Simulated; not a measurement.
# Run report: LaMgNi$_{4}$, single-point calculation

LaMgNi$_{4}$ (6 atoms in the cell), computed with DFT, PBE, plane waves, PAW, no spin polarisation.

The structure derives from a Materials Project entry. Figures and captions count atoms from 1; the log counts them from 0 in places.

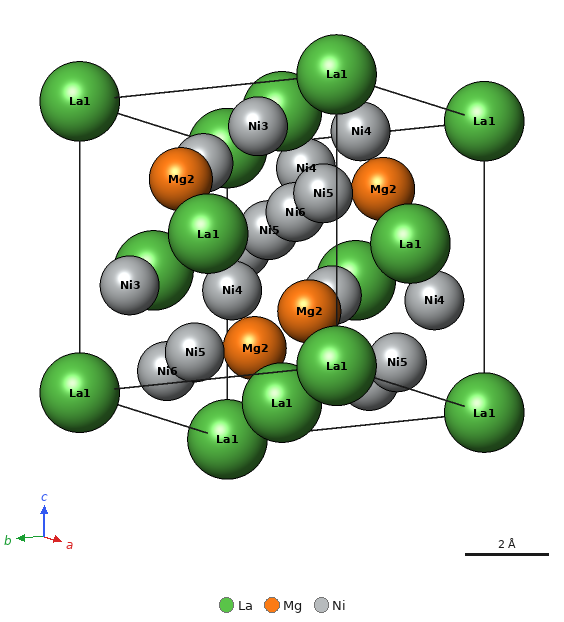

*The input geometry (spheres-only view of the cell 4 times as large as that of the calculation, set on its symmetry axes, seen at an oblique angle; atoms are numbered from 1 in the order of the input). An atom can appear more than once, as a periodic image.*

**Input**
```yaml
crystal:
  lattice:
    - [0.0, 3.5726539734, 3.5726539734]
    - [3.5726539734, 0.0, 3.5726539734]
    - [3.5726539734, 3.5726539734, 0.0]
  atoms:
    - { symbol: La, position: [0.0, 0.0, 0.0] }
    - { symbol: Mg, position: [0.75, 0.75, 0.75] }
    - { symbol: Ni, position: [0.3767397131, 0.8697808607, 0.3767397131] }
    - { symbol: Ni, position: [0.3767397131, 0.3767397131, 0.3767397131] }
    - { symbol: Ni, position: [0.3767397131, 0.3767397131, 0.8697808607] }
    - { symbol: Ni, position: [0.8697808607, 0.3767397131, 0.3767397131] }
basis:
  ecutwfc: "300 eV"
kpoints:
  mp_grid: { grid: [8, 8, 8] }
hamiltonian:
  xc: pbe
scf:
  occupations: { method: gaussian, width: 0.05 }
  mixing: { preconditioner: none }
  n_extra_bands: 4
output:
  forces: true
  eigenvalues: true
  stress: true
```

Hardware: 8 threads of Arm Neoverse V1, 24 GiB of memory available, shared host.

Command:
```bash
dft run input.yaml --threads 8 --pin off --max-ram 14336MiB --backend cpu --events-out ev --progress --plain --runs-dir out
```

**What the program printed**
```
Warning: basis.ecutwfc = 300 eV is below the records' recommended 420 eV, and the density's cutoff is lower with it unless basis.ecutrho_ratio is high enough to keep the records' density cutoff: compare with a run at a higher cutoff
scf.n_extra_bands = 4 over 47 filled bands (N_el = 93.0): the run solves 51 bands
Engine: dft, aarch64-unknown-linux-gnu
Pseudopotentials: kind: paw
Pseudopotential: La, paw, valence charge 11, recommended cutoff 420 eV (normal), La.paw
Pseudopotential: Mg, paw, valence charge 10, recommended cutoff 420 eV (normal), Mg.paw
Pseudopotential: Ni, paw, valence charge 18, recommended cutoff 420 eV (normal), Ni.paw
Functional definition: PBE
  parameter kappa = 0.804
  parameter beta = 0.06672455060314922
  exchange = pbe_x(kappa = kappa, mu = beta*pi^2/3)
  correlation = pbe_c(beta = beta)
Crystal: 6 atoms, lattice volume = 91.202 Å³
Basis set: ecut = 300 eV, 1067 PW (Γ), exchange–correlation on 60×60×60 points (8 copies of the dense FFT grid, shifted against one another)
Bands: 51, of which v1, the nominal top of the filled ones, is band 47 counted from 1 (46 counted from 0)
Symmetry: 24 space group operations
Space group: F-43m (ITA 216), of the structure as read, at distance tolerance 4.5e-5 Å
k-points: 29 of 512 (time reversal used)
Non-local potential: La, projectors of the file, l = 0: 3, l = 1: 2, l = 2: 2, l = 3: 3
Non-local potential: Mg, projectors of the file, l = 0: 3, l = 1: 2, l = 2: 1
Non-local potential: Ni, projectors of the file, l = 0: 3, l = 1: 2, l = 2: 3, l = 3: 1
PAW form: soft (Blöchl's): semilocal exchange-correlation on the pseudo side does not see the compensation charge
PAW one-centre angular grid: La, 590 points (default); XC on 64 Gauss nodes
PAW one-centre angular grid: Mg, 110 points (default); XC on 64 Gauss nodes
PAW one-centre angular grid: Ni, 590 points (default); XC on 64 Gauss nodes
Initial density: superposition of atomic densities (neutral atoms: chi_scale 0, normalization atom), corrected by the library's trained network
Initial wavefunctions: pseudopotential atomic-orbital guess
Functional: x = pbe(κ = 0.804, μ = 0.2195149727645171), c = pbe(β = 0.06672455060314922)
SCF iter   1: F=—  HF=-31533.499123 eV  |F-HF|=—  |Δ(HF+E_count)|=         —  Δρ=1.05e-2  dr2=5.01e-2  ethr=1.77e-3  ⟨swp⟩=5.2  Hψ=4850  notcnv=0
SCF iter   2: F=—  HF=-31533.690652 eV  |F-HF|=—  |Δ(HF+E_count)|=   1.92e-1  Δρ=6.31e-2  dr2=2.78e0  ethr=5.39e-5  ⟨swp⟩=2.9  Hψ=3376  notcnv=0  defer=4
SCF iter   3: F=—  HF=-31533.555128 eV  |F-HF|=—  |Δ(HF+E_count)|=   1.36e-1  Δρ=3.57e-2  dr2=1.02e0  ethr=5.39e-5  ⟨swp⟩=4.4  Hψ=3710  notcnv=0  defer=4
SCF iter   4: F=—  HF=-31533.462327 eV  |F-HF|=—  |Δ(HF+E_count)|=   9.28e-2  Δρ=1.05e-2  dr2=7.72e-2  ethr=5.39e-5  ⟨swp⟩=2.3  Hψ=2600  notcnv=0  defer=3
SCF iter   5: F=—  HF=-31533.452992 eV  |F-HF|=—  |Δ(HF+E_count)|=   9.34e-3  Δρ=1.78e-3  dr2=2.48e-3  ethr=5.39e-5  ⟨swp⟩=2.0  Hψ=2173  notcnv=0  defer=3
SCF iter   6: F=—  HF=-31533.452660 eV  |F-HF|=—  |Δ(HF+E_count)|=   3.32e-4  Δρ=5.83e-4  dr2=2.93e-4  ethr=2.67e-6  ⟨swp⟩=2.8  Hψ=2204  notcnv=0  defer=3
SCF iter   7: F=—  HF=-31533.452633 eV  |F-HF|=—  |Δ(HF+E_count)|=   2.68e-5  Δρ=1.22e-4  dr2=1.40e-5  ethr=3.15e-7  ⟨swp⟩=2.2  Hψ=1958  notcnv=0  defer=3
SCF iter   8: F=—  HF=-31533.452652 eV  |F-HF|=—  |Δ(HF+E_count)|=   1.86e-5  Δρ=1.39e-5  dr2=7.86e-8  ethr=1.08e-10  ⟨swp⟩=4.4  Hψ=7040  notcnv=0
SCF iter   9: F=-31533.452652 eV  HF=-31533.452652 eV  |F-HF|=1.10e-9  |Δ(HF+E_count)|=   1.78e-8  Δρ=3.06e-6  dr2=4.90e-9  ethr=8.46e-11  ⟨swp⟩=3.0  Hψ=5117  notcnv=0
SCF 1 converged in 9 iterations: F = -31533.452652 eV  dr2 = 4.90e-9
  greatest PAW one-centre occupation: 1.003 electrons in one spin orbital (limit 2), on the Ni atom at site 3 (counted from 0), in its partial waves of l = 1
SCF converged after 9 iterations
Free energy (F): -31533.452652 eV
Harris-Foulkes:  -31533.452652 eV  (|F-HF|=1.10e-9)
Internal energy: -31533.442434 eV  (E = F + TS)
E sigma→0 (E₀):  -31533.447543 eV
Entropy (-TS):   -0.010218 eV (-1.703 meV/atom)
Fermi energy:    14.354952 eV
--- Per-component energies (eV) ---
  E_band       = -1645.766876
  E_kinetic    = 1411.388042
  E_local      = -18941.564837  (includes V_loc(G=0)·N_el)
  E_nonlocal   = 2774.799100
  E_hartree    = 8003.768382
  E_xc         = -508.274412
  E_vxc        = -623.256666  (∫ρ·V_xc dr)
  E_paw        = -12268.124478  (= ΣΔE_a)
  E_vpaw       = -2274.639454  (= ΣTr[D̂ρ^β])
  E_aug_tail   = -0.021923  (compensation charges beyond the density's cutoff)
  E_ewald      = -12005.412308
  E_smearing   = -0.010218  (= −TS)
  E_closure    = -0.000000  (closes the sum)
  Σ components = -31533.452652   (vs F -31533.452652, Δ=0.00e0)
--- Forces (eV/Å), atoms counted from 1 ---
  atom   1  La     0.00000000     0.00000000     0.00000000
  atom   2  Mg    -0.00000000     0.00000000    -0.00000000
  atom   3  Ni     0.03011923    -0.03011923     0.03011923
  atom   4  Ni    -0.03011923    -0.03011923    -0.03011923
  atom   5  Ni     0.03011923     0.03011923    -0.03011923
  atom   6  Ni    -0.03011923     0.03011923     0.03011923
  max |Σ_I F_I| component: 1.14e-16 eV/Å
--- Stress (GPa, compression-positive) ---
        0.775496       0.000000       0.000000
        0.000000       0.775496      -0.000000
        0.000000      -0.000000       0.775496
  P = ⅓ Tr σ = 0.7755 GPa (7.755 kbar)
--- Band table (eV; the first three rows and the last of 29) ---
  k-point 0: bands = ["-88.4492", "-88.4304", "-88.4304", "-88.4304", "-61.0698", "-48.9949", "-48.8835", "-48.8835", "-48.8835", "-48.7790", "-48.7790", "-48.7577", "-48.7577", "-48.7577", "-48.7281", "-48.7281", "-48.7281", "-27.8277", "-27.8277", "-27.8277", "-17.1983", "-1.1734", "-1.1734", "-1.1734", "7.3597", "10.8720", "11.2225", "11.2225", "11.2225", "12.0224", "12.0224", "12.0224", "12.1452", "12.1452", "13.5554", "13.5554", "13.5554", "13.5911", "13.5911", "13.6343", "13.6343", "13.6343", "14.4243", "14.4243", "14.4243", "14.5357", "14.5357", "14.5357", "14.9572", "15.0196", "15.0196"]
  k-point 1: bands = ["-88.4486", "-88.4309", "-88.4304", "-88.4304", "-61.0698", "-48.9907", "-48.8847", "-48.8830", "-48.8830", "-48.7778", "-48.7778", "-48.7568", "-48.7568", "-48.7564", "-48.7295", "-48.7295", "-48.7290", "-27.8277", "-27.8277", "-27.8274", "-17.1970", "-1.2000", "-1.1753", "-1.1753", "7.5496", "10.8737", "11.2044", "11.2421", "11.2421", "11.9925", "12.0488", "12.0488", "12.1970", "12.1970", "13.4603", "13.4614", "13.4614", "13.5457", "13.5457", "13.6221", "13.6587", "13.6587", "14.0000", "14.0000", "14.1221", "14.5320", "14.6281", "14.6281", "14.9817", "15.4865", "15.4865"]
  k-point 2: bands = ["-88.4472", "-88.4323", "-88.4304", "-88.4304", "-61.0698", "-48.9857", "-48.8937", "-48.8832", "-48.8832", "-48.7755", "-48.7755", "-48.7664", "-48.7575", "-48.7575", "-48.7359", "-48.7359", "-48.7282", "-27.8285", "-27.8279", "-27.8279", "-17.1943", "-1.2639", "-1.1797", "-1.1797", "8.0769", "10.6858", "11.2915", "11.2915", "11.3336", "11.9389", "12.0973", "12.0973", "12.3469", "12.3469", "13.1129", "13.1129", "13.1872", "13.3610", "13.3610", "13.4331", "13.6055", "13.6431", "13.6431", "13.8421", "13.8421", "14.5310", "14.7979", "14.7979", "14.9547", "16.0364", "16.0364"]
  k-point 28: bands = ["-88.4415", "-88.4380", "-88.4304", "-88.4304", "-61.0698", "-48.9507", "-48.9313", "-48.8740", "-48.8736", "-48.7796", "-48.7768", "-48.7658", "-48.7630", "-48.7528", "-48.7465", "-48.7390", "-48.7384", "-27.8285", "-27.8283", "-27.8283", "-17.1876", "-1.2800", "-1.2711", "-1.2284", "9.9024", "10.5698", "10.6204", "11.5093", "11.8899", "12.1026", "12.1206", "12.3452", "12.4032", "12.4378", "12.5405", "12.5795", "12.8165", "12.9355", "12.9609", "13.0801", "13.3227", "13.3318", "13.4824", "13.5025", "13.8559", "13.9204", "14.3432", "14.5337", "16.1194", "16.8216", "17.2042"]
```

**Summary**

- outcome: converged
- space group (tolerance 0.01 Å): F-43m (216)
- electrons treated: 93
- free energy: −31533.4527 eV
- Fermi energy: 14.355 eV
- gap on the k-point mesh: none (metallic)
- pressure: 0.78 GPa
- largest force (length of the vector): 0.052 eV/Å
- wall time: 1.8 s (CPU time 13 s)
- peak memory: 0.46 GiB

Settings chosen away from the usual ones: scf.mixing.preconditioner set to none; basis.ecutwfc set to 300 eV (from 420); scf.n_extra_bands set to 4. These settings are looser than, or depart from, a standard set-up, so the numbers are not reference values for this system. The program warns: the cutoff is below the recommended one. The run has no spin polarisation, so a magnetic state may lie lower.
